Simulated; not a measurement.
Geometry relaxation of NaAl$_{16}$N$_{16}$ (part 1 of 5)

- system: NaAl$_{16}$N$_{16}$ (slab, 33 atoms in the cell)
- method: DFT PBE, scalar-relativistic, plane waves, PAW, PAW set soft_1, spin-polarised

The structure derives from an entry of the Crystallography Open Database. The input holds or restrains some coordinates. Forces given for the steps count only the free coordinates. Figures and captions count atoms from 1; the log counts them from 0 in places.

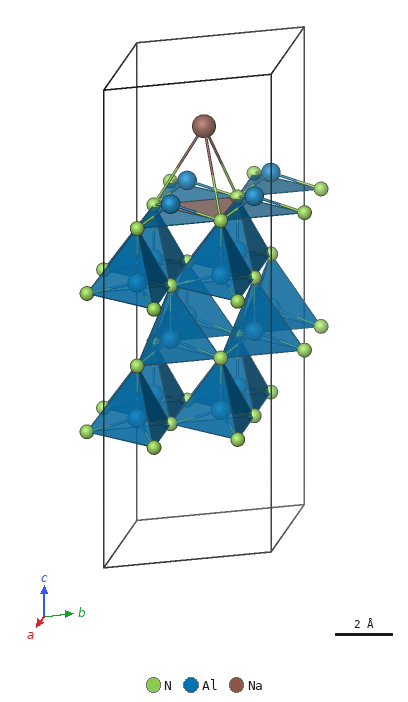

*The starting structure (polyhedral view of the cell of the calculation, with the vacuum cut short, seen slightly off an axis; polyhedra are completed across the faces of the cell). An atom can appear more than once, as a periodic image.*

### Input file
```yaml
crystal:
  lattice:
    - [6.2595366893, 0.0, 0.0]
    - [-3.1297683446, 5.4209177888, 0.0]
    - [0.0, 0.0, 23.5625619194]
  atoms:
    - { symbol: "N", position: [0.1666666667, 0.3333333333, 0.1697608271] }
    - { symbol: "N", position: [0.1666666667, 0.8333333333, 0.1697608271] }
    - { symbol: "N", position: [0.6666666667, 0.3333333333, 0.1697608271] }
    - { symbol: "N", position: [0.6666666667, 0.8333333333, 0.1697608271] }
    - { symbol: Al, position: [0.3333333333, 0.1666666667, 0.1949845164] }
    - { symbol: Al, position: [0.3333333333, 0.6666666667, 0.1949845164] }
    - { symbol: Al, position: [0.8333333333, 0.1666666667, 0.1949845164] }
    - { symbol: Al, position: [0.8333333333, 0.6666666667, 0.1949845164] }
    - { symbol: "N", position: [0.3333333333, 0.1666666667, 0.2762285206] }
    - { symbol: "N", position: [0.3333333333, 0.6666666667, 0.2762285206] }
    - { symbol: "N", position: [0.8333333333, 0.1666666667, 0.2762285206] }
    - { symbol: "N", position: [0.8333333333, 0.6666666667, 0.2762285206] }
    - { symbol: Al, position: [0.1666666667, 0.3333333333, 0.3014522099] }
    - { symbol: Al, position: [0.1666666667, 0.8333333333, 0.3014522099] }
    - { symbol: Al, position: [0.6666666667, 0.3333333333, 0.3014522099] }
    - { symbol: Al, position: [0.6666666667, 0.8333333333, 0.3014522099] }
    - { symbol: "N", position: [0.1666666667, 0.3333333333, 0.3850982574] }
    - { symbol: "N", position: [0.1666666667, 0.8333333333, 0.3850982574] }
    - { symbol: "N", position: [0.6666666667, 0.3333333333, 0.3850982574] }
    - { symbol: "N", position: [0.6666666667, 0.8333333333, 0.3850982574] }
    - { symbol: Al, position: [0.3333333333, 0.1666666667, 0.4057047531] }
    - { symbol: Al, position: [0.3333333333, 0.6666666667, 0.4057047531] }
    - { symbol: Al, position: [0.8333333333, 0.1666666667, 0.4057047531] }
    - { symbol: Al, position: [0.8333333333, 0.6666666667, 0.4057047531] }
    - { symbol: "N", position: [0.3333333333, 0.1666666667, 0.4903965725] }
    - { symbol: "N", position: [0.3333333333, 0.6666666667, 0.4903965725] }
    - { symbol: "N", position: [0.8333333333, 0.1666666667, 0.4903965725] }
    - { symbol: "N", position: [0.8333333333, 0.6666666667, 0.4903965725] }
    - { symbol: Al, position: [0.1666666667, 0.3333333333, 0.5119376221] }
    - { symbol: Al, position: [0.1666666667, 0.8333333333, 0.5119376221] }
    - { symbol: Al, position: [0.6666666667, 0.3333333333, 0.5119376221] }
    - { symbol: Al, position: [0.6666666667, 0.8333333333, 0.5119376221] }
    - { symbol: Na, position: [0.5, 0.5, 0.6169083605], spin: 1.0 }
basis:
  ecutwfc: 420
kpoints:
  mp_grid: { grid: [6, 6, 1] }
hamiltonian:
  xc: pbe
  pseudopotentials: { kind: paw, paw: { folder: soft_1 } }
scf:
  occupations: { method: gaussian, width: 0.05 }
output:
  forces: true
  eigenvalues: true
  populations: true
magnetization:
  spin_polarized: true
relax:
  adjacent_minimum: "off"
  f_tol: 0.025
  max_steps: 16
  constraints:
    - { sites: [0, 1, 2, 3, 4, 5, 6, 7, 8, 9, 10, 11, 12, 13, 14, 15, 16, 17, 18, 19, 20, 21, 22, 23, 24, 25, 26, 27, 28, 29, 30, 31] }
    - { sites: [32], fix: xy }
efield:
  axis: 3
  dipole_correction: true
  ramp_width: 0.04
```

Machine: 4 threads of Arm Neoverse N1, 98 GiB of memory available, shared host.

Launch command:
```bash
dft run input.yaml --threads 4 --pin off --max-ram 12288MiB --backend cpu --events-out ev --progress --plain --runs-dir out
```

### Log
```
Engine: dft, aarch64-unknown-linux-gnu
Pseudopotentials: kind: paw
Pseudopotential: N, paw, valence charge 5, recommended cutoff 420 eV (normal), [file]
Pseudopotential: Al, paw, valence charge 3, recommended cutoff 420 eV (normal), [file]
Pseudopotential: Na, paw, valence charge 9, recommended cutoff 420 eV (normal), [file]
Functional definition: PBE
  parameter kappa = 0.804
  parameter beta = 0.06672455060314922
  exchange = pbe_x(kappa = kappa, mu = beta*pi^2/3)
  correlation = pbe_c(beta = beta)
Crystal: 33 atoms, lattice volume = 799.535 Å³
Basis set: ecut = 420 eV, 15643 PW (Γ), exchange–correlation on 90×90×320 points (8 copies of the dense FFT grid, shifted against one another)
Bands: 102, of which v1, the nominal top of the filled ones, is band 69 counted from 1 (68 counted from 0)
Symmetry: 6 space group operations
k-points: 7 of 36 (time reversal used)
Non-local potential: N, projectors of the file, l = 0: 2, l = 1: 2, l = 2: 1
Non-local potential: Al, projectors of the file, l = 0: 2, l = 1: 2, l = 2: 1
Non-local potential: Na, projectors of the file, l = 0: 3, l = 1: 2, l = 2: 1
PAW form: soft (Blöchl's): semilocal exchange-correlation on the pseudo side does not see the compensation charge
PAW one-centre angular grid: N, 110 points (default); XC on 64 Gauss nodes
PAW one-centre angular grid: Al, 110 points (default); XC on 64 Gauss nodes
PAW one-centre angular grid: Na, 110 points (default); XC on 64 Gauss nodes
Initial density: superposition of atomic densities (neutral atoms: chi_scale 0, normalization atom)
Starting moments: Σ|m| = 1 μB on 1 of 33 sites
Initial wavefunctions: pseudopotential atomic-orbital guess
Functional: x = pbe(κ = 0.804, μ = 0.2195149727645171), c = pbe(β = 0.06672455060314922)
```
